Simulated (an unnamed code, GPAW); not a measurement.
**Second-order optical response of KS3Br (model structure)**

Wanted: χ(2) of KS3Br (model structure) below and across the gap. The structure is a model built here, which may or may not match a known phase. It was built so: All Cl replaced by Br and O replaced by S in the R3m structure of KClO3. The cell is first relaxed with the unnamed code.

Main program and level: GPAW 26.7.0; DFT, LDA, plane-wave PAW (GPAW data sets), scalar-relativistic, independent-particle second-harmonic generation.

## Step 1: The structure

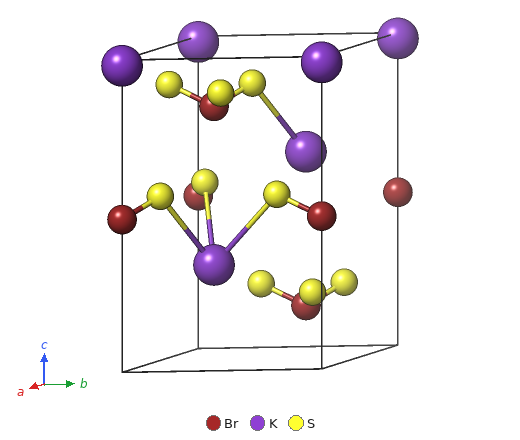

The cell as given, slightly off an axis (bromine red, potassium purple, sulfur yellow). This picture shows the conventional cell, with its axes. Bonds to atoms that aren't drawn are left out. Some periodic images of atoms are drawn too.

## Step 2: Relaxation

Spectra hang on bond lengths, so the cell is first brought to its minimum.

This step: DFT, LDA, plane-wave PAW, default files, scalar-relativistic, relaxation (unnamed code).

File input.yaml:

```yaml
crystal:
  lattice:
    - [3.61540581, 2.08735552, 3.76798643]
    - [-3.61540581, 2.08735552, 3.76798643]
    - [0.0, -4.17471103, 3.76798643]
  atoms:
    - { symbol: Br, position: [0.489136, 0.489136, 0.489136] }
    - { symbol: K, position: [0.981463, 0.981463, 0.981463] }
    - { symbol: S, position: [0.412752, 0.412752, 0.828861] }
    - { symbol: S, position: [0.412752, 0.828861, 0.412752] }
    - { symbol: S, position: [0.828861, 0.412752, 0.412752] }
kpoints:
  mp_grid: { grid: [4, 4, 4] }
scf:
  occupations: { method: fermi_dirac, width: 0.05 }
hamiltonian:
  xc: lda
output:
  forces: true
  stress: true
  write_density: true
  write_potential: true
  elf: true
  volumetric_format: npy
relax:
  f_tol: 0.02
  max_steps: 50
  cell: {}
```

The run is started by

```sh
dft run input.yaml --threads 1 --pin off --max-ram 4096MiB --backend cpu --events-out ev --progress --plain --runs-dir out
```

Numbers of over 12 decimals in the logs are rounded to 6 here.

What it wrote:

```text
Engine: dft, aarch64-unknown-linux-gnu
Pseudopotentials: kind: paw
Pseudopotential: Br, paw, valence charge 7, recommended cutoff 420 eV (normal), Br.paw
Pseudopotential: K, paw, valence charge 9, recommended cutoff 420 eV (normal), K.paw
Pseudopotential: S, paw, valence charge 6, recommended cutoff 420 eV (normal), S.paw
Functional definition: SPW92
  exchange = slater_x
  correlation = pw_c
[...]
cell:  # Å, volume = 137.9458 Å³
    - [3.567630, 2.059772, 3.128659]
    - [-3.567630, 2.059772, 3.128659]
    - [4.083162552603265e-18, -4.119544, 3.128659]
  atoms:
    - { symbol: Br, position: [0.580399, 0.580399, 0.580399] }
    - { symbol: K, position: [0.906973, 0.906973, 0.906973] }
    - { symbol: S, position: [0.311726, 0.311726, 1.014139] }
    - { symbol: S, position: [0.311726, 1.014139, 0.311726] }
    - { symbol: S, position: [1.014139, 0.311726, 0.311726] }
[key lines of the parts left out:]
SCF converged after 5 iterations
Free energy (F): -6800.007867 eV
Fermi energy:    3.953204 eV
P = ⅓ Tr σ = 0.0169 GPa (0.169 kbar)
```

It took 76 s on 1 thread of Arm Neoverse V2, shared host; peak memory 0.34 GiB.

Relaxation path:

```
step  energy less that of the first step (eV)  largest force component (eV/Å)  pressure (GPa)  volume (Å³)
   1                                   0.0000                          9.1092           13.65       170.61
   2                                  -3.1122                          1.4788            0.23       171.60
   3                                  -3.5337                          1.1481           -0.51       157.05
   4                                  -3.9618                          0.8145            0.21       136.48
   5                                  -4.1526                          0.6789            3.56       119.55
   6                                  -4.2617                          0.5238            1.45       121.92
   7                                  -4.3528                          0.5939            0.74       123.20
   8                                  -4.9370                          1.3894            1.62       125.01
   9                                  -5.4237                          1.1900            5.92       127.31
  10                                  -5.8735                          0.4326            1.20       139.13
  11                                  -6.0152                          0.4479           -0.21       153.51
  12                                  -6.1139                          0.4202           -0.07       151.28
  13                                  -6.2320                          0.3474           -1.17       147.75
  14                                  -6.3444                          0.1376           -0.30       142.59
  15                                  -6.3562                          0.1123           -0.28       141.62
  16                                  -6.3536                          0.2853            0.93       134.49
  17                                  -6.3741                          0.0180            0.02       138.17
  18                                  -6.3742                          0.0156           -0.02       138.47
  19                                  -6.3742                          0.0198            0.02       137.95
 20*                                  -6.3723                          0.0198            0.02       137.95
```

Relaxation steps marked * repeat the geometry before them on a plane-wave basis chosen anew for their cell, so energy and pressure can jump there. Relaxation step 16 was tried and not accepted.

The run keeps the 6 symmetry operations that it works with, so distortions that break them were not tested.

```csv
cell as run,before,after,change
a (Å),5.624,5.173,-8.0 %
b (Å),5.624,5.173,-8.0 %
c (Å),5.624,5.173,-8.0 %
α (°),80.02,87.21,+9.0 %
β (°),80.02,87.21,+9.0 %
γ (°),80.02,87.21,+9.0 %
volume (Å³/atom),34.12,27.59,-19.1 %
```

The atoms that moved most (Å, as changes of fractional coordinates times the final cell):

| atom | dx | dy | dz | length |
| --- | --- | --- | --- | --- |
| S4 | -1.021 | 0.590 | -0.052 | 1.181 |
| S3 | 0.000 | -1.179 | -0.052 | 1.181 |
| S5 | 1.021 | 0.590 | -0.052 | 1.181 |
| Br1 | 0.000 | 0.000 | 0.857 | 0.857 |
| K2 | 0.000 | 0.000 | -0.699 | 0.699 |

Final coordinates:

```xyz
5
Lattice="3.5676 2.0598 3.1287 -3.5676 2.0598 3.1287 0.0000 -4.1195 3.1287" Properties=species:S:1:pos:R:3 pbc="T T T"
Br    0.0000    0.0000    5.4476
K     0.0000    0.0000    8.5128
S     0.0000   -2.8936    5.1235
S    -2.5059    1.4468    5.1235
S     2.5059    1.4468    5.1235
```

The relaxation ends with a largest force component of 0.020 eV/Å and a pressure of 0.02 GPa.

## Step 3: Ground state

The self-consistent density comes first; it also tells whether there is a gap, which decides the occupations and the need for a Drude term.

This step: DFT, LDA, plane-wave PAW (GPAW data sets), scalar-relativistic, ground state (GPAW 26.7.0).

File gs.py:

```python
from ase import Atoms
from ase.dft.bandgap import bandgap
from gpaw import GPAW, PW, FermiDirac

atoms = Atoms(['Br', 'K', 'S', 'S', 'S'],
              cell=[[3.56762997, 2.05977212, 3.12865949],
                    [-3.56762997, 2.05977212, 3.12865949],
                    [0.00000000, -4.11954424, 3.12865949]],
              scaled_positions=[[0.58039934, 0.58039934, 0.58039934],
                                [0.90697284, 0.90697284, 0.90697284],
                                [0.31172650, 0.31172650, 0.01413883],
                                [0.31172650, 0.01413883, 0.31172650],
                                [0.01413883, 0.31172650, 0.31172650]],
              pbc=[True, True, True])
atoms.calc = GPAW(mode=PW(400), xc='LDA', kpts={'size': (5, 5, 5), 'gamma': True},
                  occupations=FermiDirac(0.05), maxiter=150, txt='gs.txt')
print('energy (eV)', atoms.get_potential_energy())
print('Fermi level (eV)', atoms.calc.get_fermi_level())
print('valence electrons', atoms.calc.get_number_of_electrons())
print('gap (eV)', bandgap(atoms.calc, output=None)[0])
print('direct gap (eV)', bandgap(atoms.calc, direct=True, output=None)[0])
atoms.calc.write('gs.gpw')
```

The run is started by

```sh
OMP_NUM_THREADS=1 python gs.py
```

What it wrote:

```text
__  _  _
 | _ |_)|_||  |
 |__||  | ||/\| - 26.7.0

Versions:
  Python: 3.12.14
  ASE:    3.29.0
  Numpy:  2.5.5
  Scipy:  1.18.1
  Libxc:  7.0.0

Input parameters:
  mode=PW(ecut=400.0),
  kpts=MonkhorstPack(size=(5, 5, 5), gamma=True),
  maxiter=150,
  occupations=Occupations(name='fermi-dirac', width=0.05, fixmagmom=False),
  xc=XC(name='LDA')

Diagonalizing LCAO Hamiltonian
Converting LCAO to pw mode

          K

[...]
|         19 |         5.270 |     0.000 |
|         20 |         6.299 |     0.000 |

Gap: 1.231 eV
Transition (v -> c):
  (s=0, k=34, n=16, [0.40, 0.40, -0.40]) -> (s=0, k=2, n=17, [0.00, 0.00, 0.40])
Direct/indirect transitions are different
Direct gap: 1.421 eV
Transition at: (s=0, k=2, n=16, [0.00, 0.00, 0.40])

--- standard output ---
energy (eV) -18.738011
Fermi level (eV) 2.995611
valence electrons 34.0
gap (eV) 1.230584
direct gap (eV) 1.421399
[key lines of the parts left out:]
Converged in 9 steps
Free energy:     -18.738012
dipole moment: (-0.000000, 0.000000, -14.404546)  # |e|*Ang
```

Numbers from this step:

| Item | Value |
| --- | --- |
| energy | -18.74 eV |
| Fermi energy | 2.996 eV |
| gap on the k-mesh | 1.231 eV |
| direct gap on the mesh | 1.421 eV |
| electrons | 34 |

There is a gap, 1.23 eV on this mesh (points off the mesh can give less).

## Step 4: Momentum matrix elements

First the matrix elements, on the mesh without point-group folding.

This step: DFT, LDA, plane-wave PAW (GPAW data sets), scalar-relativistic, bands at fixed density, momentum matrix elements (GPAW 26.7.0).

File nlo.py:

```python
from ase.dft.bandgap import bandgap
from gpaw import GPAW, FermiDirac
from gpaw.nlopt.matrixel import make_nlodata

calc = GPAW('gs.gpw').fixed_density(kpts={'size': (6, 6, 6), 'gamma': True}, nbands=42, convergence={'bands': 36},
                                    occupations=FermiDirac(0.001), symmetry={'point_group': False, 'time_reversal': True}, txt='nlo.txt')
print('gap (eV)', bandgap(calc, output=None)[0])
print('direct gap (eV)', bandgap(calc, direct=True, output=None)[0])
print('top band over the Fermi level (eV)', min(calc.get_eigenvalues(kpt=k)[35] for k in range(len(calc.get_ibz_k_points()))) - calc.get_fermi_level())
calc.write('nlo.gpw', mode='all')
make_nlodata('nlo.gpw', ni=0, nf=36).write('mml.npz')
```

The run is started by

```sh
OMP_NUM_THREADS=1 python nlo.py
```

What it wrote:

```text
Diagonalizing LCAO Hamiltonian
Converting LCAO to pw mode
convergence criteria:
- Maximum integral of absolute [eigenst]ate change: 4e-08 eV^2 / valence electron
maximum number of iterations: 150

SCF iterations
|iter     |      energy | eigst |  dens |
|iter:   1||             | +2.79 |       |
|iter:   2||             | +1.51 |       |
|iter:   3||             | +0.69 |       |
[...]
|iter:  15||             | -6.52 |       |
|iter:  16||             | -7.03 |       |
|iter:  17||             | -7.49c|       |
SCF steps: 17
  __  _  _
 | _ |_)|_||  |
[...]
Versions:
  Python: 3.12.14
  ASE:    3.29.0
  Numpy:  2.5.5
  Scipy:  1.18.1
  Libxc:  7.0.0

Input parameters:
  mode=PW(ecut=400.0),
  convergence={'bands': 36},
  gpts=array([24, 24, 24]),
  kpts=MonkhorstPack(size=(6, 6, 6), gamma=True),
  maxiter=150,
  nbands=42,
  occupations=Occupations(name='fermi-dirac', width=0.001, fixmagmom=False),
  parallel={},
  symmetry=Symmetry(point_group=False),
  xc=XC(name='LDA')

--- standard output ---
gap (eV) 1.225252
direct gap (eV) 1.335100
top band over the Fermi level (eV) 10.801468
Calculating momentum matrix elements for spin channel 0.
```

This step gave:

| Item | Value |
| --- | --- |
| direct gap on the mesh | 1.335 eV |

## Step 5: Second-harmonic generation

χ(2) couples two photons to one and vanishes in a crystal with a centre of inversion.

This step: DFT, LDA, plane-wave PAW (GPAW data sets), scalar-relativistic, independent-particle second-harmonic generation (GPAW 26.7.0).

File shg.py:

```python
import numpy as np
from gpaw.mpi import world
from gpaw.nlopt.basic import NLOData
from gpaw.nlopt.shg import get_shg

nlodata = NLOData.load('mml.npz', comm=world)
w = np.linspace(0.05, 6, 121)
for pol in ['xxy', 'xxz', 'zxx', 'zzz']:
    x = get_shg(nlodata, freqs=w, eta=0.05, pol=pol, eshift=0, gauge='lg', out_name=f'shg_{pol}.npy')
    np.savetxt(f'shg_{pol}.txt', np.c_[w, x[1].real * 1e12, x[1].imag * 1e12], fmt='%.5g', header='eV, Re and Im chi(2) in pm/V')
```

The run is started by

```sh
OMP_NUM_THREADS=1 python shg.py
```

What it wrote:

```text

--- standard output ---
Calculating SHG spectrum (in 1 cores).
Calculation in the lg gauge for element xxy.

Calculating SHG spectrum (in 1 cores).
Calculation in the lg gauge for element xxz.

Calculating SHG spectrum (in 1 cores).
Calculation in the lg gauge for element zxx.

Calculating SHG spectrum (in 1 cores).
Calculation in the lg gauge for element zzz.
```

This step gave:

| Item | Value |
| --- | --- |
| largest chi(2) component at low energy | 237.4 pm/V |
| largest chi(2) at a resonance | 1168 pm/V |

|χ(2)(−2ω;ω,ω)| against pump photon energy:

| pump photon energy (eV) | xxy (pm/V) | xxz (pm/V) | zxx (pm/V) | zzz (pm/V) |
| --- | --- | --- | --- | --- |
| 0.5 | 296 | 58.7 | 40.5 | 47.6 |
| 1.0 | 583 | 54.8 | 9.48 | 128 |
| 1.5 | 485 | 170 | 93.1 | 96.6 |
| 2.0 | 565 | 81.9 | 74.7 | 38.5 |
| 2.5 | 873 | 109 | 167 | 41.5 |
| 3.0 | 820 | 113 | 169 | 54.4 |
| 3.5 | 786 | 88.4 | 25.8 | 95.1 |
| 4.0 | 839 | 114 | 171 | 44.2 |
| 4.5 | 171 | 65.0 | 88.5 | 54.1 |
| 5.0 | 70.1 | 10.1 | 75.0 | 64.2 |
| 5.5 | 51.8 | 6.45 | 65.8 | 76.8 |
| 6.0 | 136 | 20.0 | 80.0 | 43.3 |

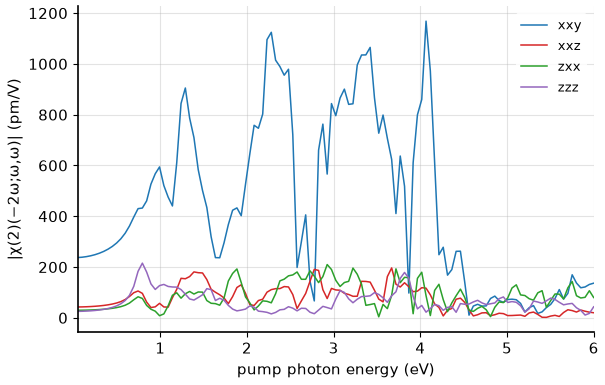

|χ(2)(−2ω;ω,ω)| against pump photon energy.

## Step 6: Scissors in SHG of 1 eV

A scissors shift moves all empty bands up rigidly, as a cheap stand-in for the quasiparticle correction.

File shg.py:

```python
import numpy as np
from gpaw.mpi import world
from gpaw.nlopt.basic import NLOData
from gpaw.nlopt.shg import get_shg

nlodata = NLOData.load('mml.npz', comm=world)
w = np.linspace(0.05, 6, 121)
for pol in ['xxy', 'xxz']:
    x = get_shg(nlodata, freqs=w, eta=0.2, pol=pol, eshift=1, gauge='lg', out_name=f'shg_{pol}.npy')
    np.savetxt(f'shg_{pol}.txt', np.c_[w, x[1].real * 1e12, x[1].imag * 1e12], fmt='%.5g', header='eV, Re and Im chi(2) in pm/V')
```

The run is started by

```sh
OMP_NUM_THREADS=1 python shg.py
```

What it wrote:

```text

--- standard output ---
Calculating SHG spectrum (in 1 cores).
Calculation in the lg gauge for element xxy.

Calculating SHG spectrum (in 1 cores).
Calculation in the lg gauge for element xxz.
```

Numbers from this step:

| Item | Value |
| --- | --- |
| largest chi(2) component at low energy | 123.5 pm/V |
| largest chi(2) at a resonance | 485.9 pm/V |

|χ(2)(−2ω;ω,ω)| against pump photon energy:

```
pump photon energy (eV)  xxy (pm/V)  xxz (pm/V)
                    0.5         135        22.9
                    1.0         187        33.7
                    1.5         304        40.2
                    2.0         315        83.0
                    2.5         408        54.6
                    3.0         411        30.6
                    3.5         353        64.9
                    4.0         350        30.9
                    4.5         370        57.1
                    5.0         129        8.52
                    5.5        88.0        6.04
                    6.0        37.3        9.01
```

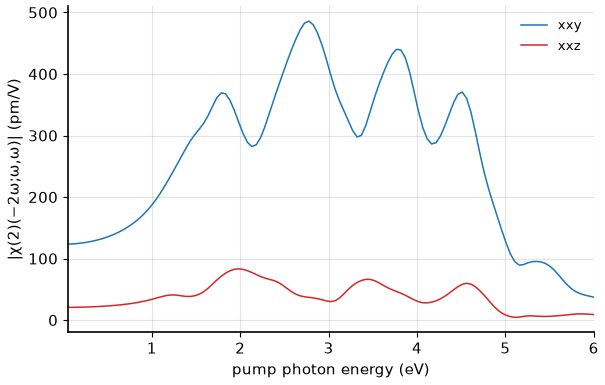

|χ(2)(−2ω;ω,ω)|, plotted against pump photon energy.

The low-energy χ(2) xxy goes from 237 to 123 pm/V.

## Step 7: Results

| Item | Value |
| --- | --- |
| largest chi(2) component at low energy (second-harmonic generation, xxy) | 237 pm/V |
| largest chi(2) component at low energy (scissors in SHG of 1 eV, xxy) | 123 pm/V |

**Reading.** χ(2) at low energy, read on the largest component that both runs hold, moves in “scissors in SHG of 1 eV” (-48 %). The largest component at low energy is 237 pm/V; the highest resonance of the components run reaches 1168 pm/V on the program's fine grid, a height that hangs on mesh and broadening. Heights and fine structure depend on the k-mesh and the broadening typed. These are independent-particle sums without local fields or excitons; the scissors shift is typed, and χ(2) falls as the gap grows. Far below the gap xxz and zxx should agree (Kleinman symmetry); they don't here, so these values are doubtful. Second-order sums converge slowly in k, and this mesh is coarse, so single components can be off by a large factor. Besides steps told in other documents, this task had 1 run with a known fault of program or setting; those not told in a step above aren't shown.

[Machine, clock and banner lines and Python warnings are left out of the logs.]

[Logs are printed without paths, hosts, clocks, repeated set-up lines and the standing remarks that a program may print on its own settings, such as how far it seeks lower states.]

[Hosts, paths, dates, database ids (printed as entryN), source tags and the programs' standing remarks are cut or masked in the printed files.]
